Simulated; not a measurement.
# Forces and charges in cubic perovskite-type RbCaH3, size series (1715 atoms)

Wanted: forces, charges and levels of cubic perovskite-type RbCaH3, size series (1715 atoms).

Calculated with an electronic-structure code; Kohn-Sham DFT, PBE, PAW (set soft_2), localised support functions (medium).

## 1. The structure

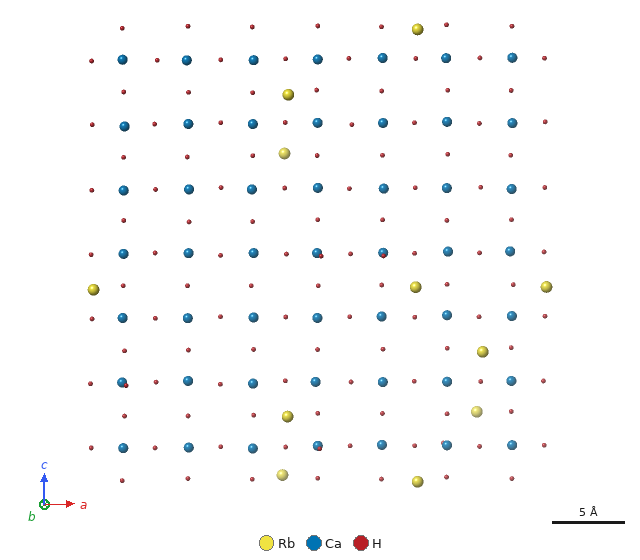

Start, viewed in part; rubidium yellow, calcium blue, hydrogen red. Drawn is a slice 4 Å thick, seen along the normal of the ac plane.

The cell holds 1715 atoms: 343 Rb, 343 Ca and 1029 H. Its edges and angles: a = 31.829 Å, b = 31.829 Å, c = 31.829 Å, α = 90.0°, β = 90.0°, γ = 90.0°. It derives from RbCaH3 (cubic perovskite-type), repeated 7×7×7. Cubic perovskite-type RbCaH3 (cell 4.547, 4.547, 4.547, 90, 90, 90), 7 x 7 x 7 conventional cells; every coordinate displaced by a Gaussian of 0.05 Å.

What the set-up can't give: The Brillouin zone is sampled at Γ only, in a cell whose shortest periodic width is 32 Å.

## 2. Support functions medium

The electrons are solved once, with the atoms held.

input.yaml

```yaml
crystal:
  lattice:
    - [31.829, 0.0, 0.0]
    - [0.0, 31.829, 0.0]
    - [0.0, 0.0, 31.829]
  atoms:
    - { symbol: Rb, position: [0.003, 0.00142, 0.00039] }
    - { symbol: Ca, position: [0.07231, 0.07061, 0.07415] }
    - { symbol: H, position: [0.07033, 0.06928, 0.99816] }
    - { symbol: H, position: [0.00036, 0.07254, 0.07338] }
    - { symbol: H, position: [0.07235, 0.99761, 0.07171] }
    - { symbol: Rb, position: [0.00029, 0.99681, 0.14189] }
    - { symbol: Ca, position: [0.06917, 0.06956, 0.21404] }
    - { symbol: H, position: [0.07165, 0.0705, 0.14031] }
    - { symbol: H, position: [0.99966, 0.0725, 0.21445] }
    - { symbol: H, position: [0.06684, 0.99919, 0.21445] }
    - { symbol: Rb, position: [0.9984, 0.00083, 0.28658] }
    - { symbol: Ca, position: [0.07157, 0.07313, 0.35784] }
    - { symbol: H, position: [0.07352, 0.07234, 0.28551] }
    - { symbol: H, position: [0.99972, 0.07211, 0.36024] }
    - { symbol: H, position: [0.06789, 0.99766, 0.35486] }
    - { symbol: Rb, position: [0.00227, 0.99924, 0.42935] }
    - { symbol: Ca, position: [0.06929, 0.07174, 0.49998] }
    - { symbol: H, position: [0.06927, 0.06855, 0.42901] }
    - { symbol: H, position: [0.99858, 0.07282, 0.50071] }
    - { symbol: H, position: [0.07369, 0.99867, 0.49911] }
    - { symbol: Rb, position: [0.99871, 0.99919, 0.57149] }
    - { symbol: Ca, position: [0.07207, 0.07038, 0.64644] }
    - { symbol: H, position: [0.07274, 0.07067, 0.56941] }
    - { symbol: H, position: [0.00153, 0.07194, 0.64148] }
    - { symbol: H, position: [0.07125, 0.99708, 0.64315] }
    - { symbol: Rb, position: [0.999, 0.00235, 0.71075] }
    - { symbol: Ca, position: [0.07269, 0.07117, 0.78516] }
    - { symbol: H, position: [0.07072, 0.07155, 0.71756] }
    - { symbol: H, position: [0.99999, 0.07057, 0.78308] }
    - { symbol: H, position: [0.07079, 0.99783, 0.7864] }
    - { symbol: Rb, position: [0.99907, 0.99949, 0.85765] }
    - { symbol: Ca, position: [0.07095, 0.07176, 0.92794] }
    [... 1677 atom lines left out ...]
    - { symbol: H, position: [0.92982, 0.85604, 0.78484] }
    - { symbol: Rb, position: [0.85704, 0.85656, 0.85805] }
    - { symbol: Ca, position: [0.92931, 0.92905, 0.92964] }
    - { symbol: H, position: [0.92938, 0.92965, 0.85467] }
    - { symbol: H, position: [0.85768, 0.92851, 0.9316] }
    - { symbol: H, position: [0.92681, 0.85711, 0.92887] }
kpoints:
  mp_grid: { grid: [1, 1, 1] }
hamiltonian:
  xc: pbe
scf:
  occupations: { method: gaussian, width: 0.05 }
  eigensolver: { kind: { support_functions: { accuracy: medium } } }
  max_iter: 150
output:
  forces: true
  stress: true
  populations: true
  dos:
    method: { smearing: { sigma: 0.15 } }
    de: 0.1
    projected: { site_lists: { Ca: [Ca], H: [H], Rb: [Rb] } }
  write_density: true
  write_potential: true
  volumetric_format: npy
```

Started as:

```bash
$ dft run input.yaml --threads 32 --pin off --max-ram 143360MiB --backend cuda --events-out ev --progress --plain --runs-dir out
```

Numbers of over 12 decimals in the logs are rounded to 6 here.

The log of the run:

```text
Warning: scf.eigensolver.kind.support_functions: disabling space-group detection — the functions' gradient is summed over unrotated k-points, so no spatial operation reduces the k-mesh or symmetrises the density; time reversal is kept, so that k and −k are solved as one point where they differ and the mesh holds both, and exact exchange and, on two spinor components, a DFT+U term hold to it where the run has them: [...]
settings of this run that can trade accuracy for cost: scf.eigensolver.kind.support_functions [...]
Engine: dft, aarch64-unknown-linux-gnu
Pseudopotentials: kind: paw
Pseudopotential: Rb, paw, valence charge 9, recommended cutoff 420 eV (normal), Rb.paw
Pseudopotential: Ca, paw, valence charge 10, recommended cutoff 420 eV (normal), Ca.paw
Pseudopotential: H, paw, valence charge 1, recommended cutoff 420 eV (normal), H.paw
Functional definition: PBE
  parameter kappa = 0.804
  parameter beta = 0.066725
  exchange = pbe_x(kappa = kappa, mu = beta*pi^2/3)
  correlation = pbe_c(beta = beta)
device memory: the entry about to start is reckoned to put 25.1 GiB on a device that reports 182.5 GiB free
GPU FFT provider: cuFFT
GPU libraries: cuBLAS 13.8.1, cuFFT 12.4.0, cuSOLVER 12.3.2
GPU matrix products: emulated (plane waves: as basis.precision tells), large ones in fixed point in workspaces of 1.00 GiB
Crystal: 1715 atoms, lattice volume = 32245.490 Å³
Basis set: ecut = 420 eV, 630235 PW (Γ), exchange–correlation on 432×432×432 points (8 copies of the dense FFT grid, shifted against one another)
Bands: 4528, of which v1, the nominal top of the filled ones, is band 3773 counted from 1 (3772 counted from 0)
Symmetry: 1 space group operations
k-points: 1
Non-local potential: Rb, projectors of the file, l = 0: 3, l = 1: 2, l = 2: 2
Non-local potential: Ca, projectors of the file, l = 0: 3, l = 1: 2, l = 2: 2
Non-local potential: H, projectors of the file, l = 0: 2, l = 1: 1
PAW form: soft (Blöchl's): semilocal exchange-correlation on the pseudo side does not see the compensation charge
PAW one-centre angular grid: Rb, 110 points (default); XC on 64 Gauss nodes
PAW one-centre angular grid: Ca, 110 points (default); XC on 64 Gauss nodes
PAW one-centre angular grid: H, 110 points (default); XC on 64 Gauss nodes
Initial density: superposition of atomic densities (chi_scale 0.1, normalization cell, long waves kept (reshape's long-wave potential 0.03 eV rms))
Initial wavefunctions: pseudopotential atomic-orbital guess
GPU buffer pool allocated for 10077696 grid points (all kernels)
Functional: x = pbe(κ = 0.804, μ = 0.219515), c = pbe(β = 0.066725)
SCF iter   1: F=—  HF=-1760807.614077 eV  |F-HF|=—  |Δ(HF+E_count)|=         —  Δρ=5.99e-2  dr2=1.34e3  ethr=1.00e-1
preconditioner: auto → Resta (q_TF=auto, 2.142 Å⁻¹)  ε∞=6.5  [insulator: Δε(μ)=5.455 eV  Ē_g=11.340 eV  σ=0.050 eV  W_gap=1.00  n_scr=5376 (ndim 8)  ℏωp=13.3 eV  f_vac=0.000  D(μ)=0.00/eV (n_scr^D=0)  ε∞_Penn≈2.4]
SCF iter   2: F=—  HF=-1760818.544201 eV  |F-HF|=—  |Δ(HF+E_count)|=    1.09e1  Δρ=1.61e-2  dr2=8.57e1  ethr=1.78e-2
SCF iter   3: F=—  HF=-1760858.677158 eV  |F-HF|=—  |Δ(HF+E_count)|=    4.01e1  Δρ=7.13e-3  dr2=2.79e1  ethr=1.14e-3  κ⁻¹=1.0e0(r=1)
SCF iter   4: F=—  HF=-1760858.422507 eV  |F-HF|=—  |Δ(HF+E_count)|=   2.55e-1  Δρ=3.25e-3  dr2=2.56e0  ethr=3.70e-4  κ⁻¹=2.3e-2(r=2)
SCF iter   5: F=—  HF=-1760859.037313 eV  |F-HF|=—  |Δ(HF+E_count)|=   6.15e-1  Δρ=1.10e-3  dr2=3.94e-1  ethr=3.39e-5  κ⁻¹=9.7e-3(r=3)
SCF iter   6: F=—  HF=-1760859.401489 eV  |F-HF|=—  |Δ(HF+E_count)|=   3.64e-1  Δρ=2.49e-4  dr2=2.05e-2  ethr=5.22e-6  κ⁻¹=1.9e-4(r=4)
SCF iter   7: F=—  HF=-1760859.625651 eV  |F-HF|=—  |Δ(HF+E_count)|=   2.24e-1  Δρ=8.16e-5  dr2=1.78e-3  ethr=2.72e-7  κ⁻¹=2.2e-5(r=5)
SCF iter   8: F=—  HF=-1760859.713938 eV  |F-HF|=—  |Δ(HF+E_count)|=   8.83e-2  Δρ=1.83e-5  dr2=9.65e-5  ethr=2.37e-8  κ⁻¹=5.5e-7(r=6)
SCF iter   9: F=—  HF=-1760859.771212 eV  |F-HF|=—  |Δ(HF+E_count)|=   5.73e-2  Δρ=1.08e-5  dr2=3.20e-5  ethr=1.28e-9  κ⁻¹=1.2e-7(r=7)
SCF iter  10: F=—  HF=-1760859.810276 eV  |F-HF|=—  |Δ(HF+E_count)|=   3.91e-2  Δρ=6.83e-6  dr2=1.11e-5  ethr=4.24e-10  κ⁻¹=8.6e-8(r=7)
SCF iter  11: F=-1760859.838599 eV  HF=-1760859.838599 eV  |F-HF|=2.42e-8  |Δ(HF+E_count)|=   2.83e-2  Δρ=2.62e-6  dr2=1.88e-6  ethr=1.47e-10
SCF 1 converged in 11 iterations: F = -1760860.072415 eV  dr2 = 1.88e-6
  greatest PAW one-centre occupation: 0.995 electrons in one spin orbital (limit 2), on the Ca atom at site 181 (counted from 0), in its partial waves of l = 0
output.dos: on the support functions the solved levels are converged up to 2.553 eV from the Fermi level, so that the curves end at 1.737 eV, below the run's highest bands: a larger scf.n_extra_bands or scf.max_iter (beside forces or a stress its default or more) can extend them
SCF converged after 11 iterations
Stability not checked: this state was not tested for a lower state beside it, because the mixer in use, unlike msr1, does not test its closes by its own steps (another_mixer; see scf.mixing.algorithm and scf.lower_state_search)
Free energy (F): -1760860.072415 eV
Harris-Foulkes:  -1760860.072415 eV  (|F-HF|=2.42e-8)
Internal energy: -1760860.072415 eV  (E = F + TS)
E sigma→0 (E₀):  -1760860.072415 eV
Fermi energy:    3.887884 eV
--- Per-component energies (eV) ---
  E_band       = -89507.827744
  E_kinetic    = 175143.281992
  E_local      = -487544.915291  (includes V_loc(G=0)·N_el)
  E_nonlocal   = 82556.778812
  E_softening  = 0.109847  (part of E_nonlocal)
  E_grid_corr  = -0.185153  (part of E_nonlocal)
  E_hartree    = 146791.289050
  E_xc         = -101306.646391
  E_vxc        = -117848.064368  (∫ρ·V_xc dr)
  E_paw        = -1192854.031238  (= ΣΔE_a)
  E_vpaw       = -35396.350717  (= ΣTr[D̂ρ^β])
  E_aug_tail   = -1.200372  (compensation charges beyond the density's cutoff)
  E_ewald      = -383644.395163
  E_smearing   = -0.000000  (= −TS)
  E_closure    = -0.000000  (closes the sum)
  E_support_correction = -0.233816  (second-order, or where that is not computed along the SCF)
  E_support_correction_error = 2.3e-2  (of E_support_correction; not in F)
  Σ components = -1760860.072415   (vs F -1760860.072415, Δ=0.00e0)
--- Forces (eV/Å), atoms counted from 1 ---
[... 1715 lines of forces left out ...]
  max |Σ_I F_I| component: 4.21e-3 eV/Å
--- Stress (GPa, compression-positive) ---
        0.027380       0.003103       0.002769
        0.003103       0.021392       0.003338
        0.002769       0.003338       0.018068
  P = ⅓ Tr σ = 0.0223 GPa (0.223 kbar)
--- Band table (eV) ---
[... left out ...]
  guard bands above this table: 547 of the run's 4528 bands (output.publish_guard_bands: true publishes all)
--- Löwdin populations: 1715 sites ---
  site symbol       q [e]
[... 1715 lines, one an atom, left out ...]
  spilling = 0.010457 (of n_electrons = 7546.000000)
```

Wall time 27 s (1 × NVIDIA GB200 with 32 threads of Arm Neoverse V2, shared host); peak memory 8.6 GiB; 1.8 min of CPU time.

That memory is the host's; the program planned up to 25.1 GiB on the GPU. Forces of this run were stored rounded, and per-atom blocks of the log weren't kept.

The program notes that the band table was not solved further than the SCF left it and it switched symmetry off.

The run gave:

- free energy: -1760860.0724 eV
- free energy per atom: -1026.7406 eV/atom
- SCF cycles: 11
- pressure: 0.02228 GPa
- r.m.s. force component: 0.2046 eV/Å
- longest force: 1.364 eV/Å
- Fermi energy: 3.888 eV
- gap (highest filled to lowest empty level): 2.937 eV
- spilling of the projection: 0.01046

Length of the force by element:

```csv
element,coordination,atoms,mean length of the force (eV/Å),spread,least,most
Ca,all,343,0.543,0.232,0.0972,1.36
H,all,1029,0.244,0.158,0.0183,1.01
Rb,all,343,0.146,0.0663,0.027,0.397
```

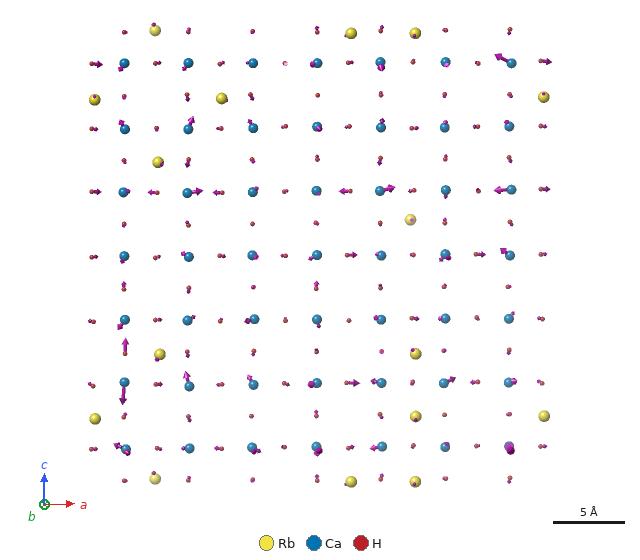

Forces as arrows; the longest in the cell is 1.36 eV/Å. Drawn is a slice 4 Å thick, seen along the normal of the ac plane.

Löwdin charges by element (they lack the spilled electrons, 0.046 e an atom on average):

```csv
element,coordination,atoms,mean charge (e),spread,least,most
Ca,all,343,1.53,0.0015,1.52,1.53
H,all,1029,-0.648,0.003,-0.657,-0.638
Rb,all,343,0.645,9.0e-4,0.642,0.647
```

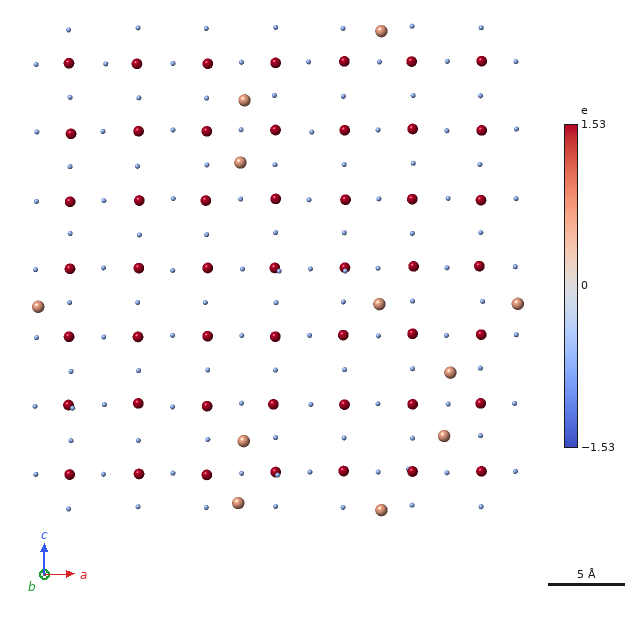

Atoms coloured by Löwdin charge. Drawn is a slice 4 Å thick, seen along the normal of the ac plane.

Density of states as counts of states in windows of 1 eV (from the Fermi level), total and some projections:

```csv
from (eV),to (eV),total,H s,Ca s,Rb s
-10,-5,0.0,0.0,0.0,0.0
-5,-4,59.2,27.5,14.8,15.8
-4,-3,414.0,255.2,99.0,42.1
-3,-2,1072.0,915.5,41.1,50.6
-2,-1,512.7,464.9,1.6,12.2
-1,1,0.0,0.0,0.0,0.0
```

Between -26 and -10 eV lie 4116 more states.

The stored curve holds about 6174 of the 7546 electrons; the rest, give or take the few that broadening carries across the Fermi level, lie in deeper levels below its range.

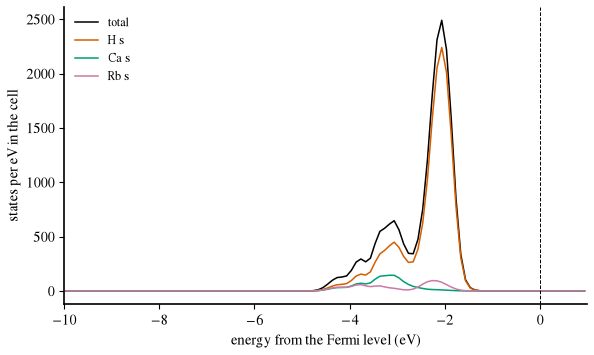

Total and projected density of states, with the broadening of the input.

Not all projections were asked for or kept, so they needn't add up to the total.

The levels nearest the highest filled one (over half full), pooled over k-points and spins:

```csv
level less the highest filled one (eV),occupation
-0.214,2
-0.210,2
-0.171,2
-0.128,2
-0.0711,2
0,2
2.94,0
2.94,0
2.95,0
2.97,0
2.98,0
2.98,0
```

Mean Löwdin charges: Ca +1.53, H -0.65, Rb +0.64 e (they miss 1.0 % of the electrons, so they add up to more than the cell's charge).

(Continued in part 2 of 2.)

[Logs are printed without paths, hosts, clocks, repeated set-up lines and the standing remarks that a program may print on its own settings, such as how far it seeks lower states.]

[Hosts, paths, dates, database ids (printed as entryN), source tags and the programs' standing remarks are cut or masked in the printed files.]
